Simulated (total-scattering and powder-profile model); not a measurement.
# Fe₂O₃: one structure, two pair distribution functions

Hematite (Fe₂O₃) in the trigonal space group R3̄c, a = 5.038 Å and c = 13.772 Å. Both functions were computed from this structure, cut at Q = 25 Å⁻¹.

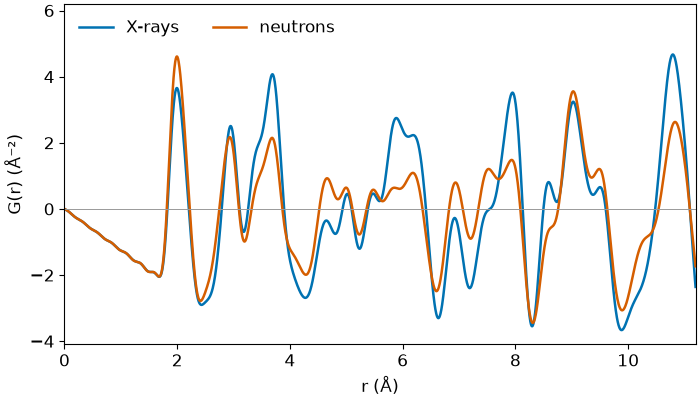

Every pair of atoms contributes at the same distance to both curves, but not with the same weight, since it counts by the product of what both atoms scatter. Fe–Fe pairs, nearest at 2.90 Å, have a weight of 2.93 with X-rays and 1.69 with neutrons (1 would be a pair of average scatterers). X-rays weigh atoms by their electrons (Fe 26 and O 8), neutrons by nuclear scattering lengths (Fe 9.4 fm and O 5.8 fm).
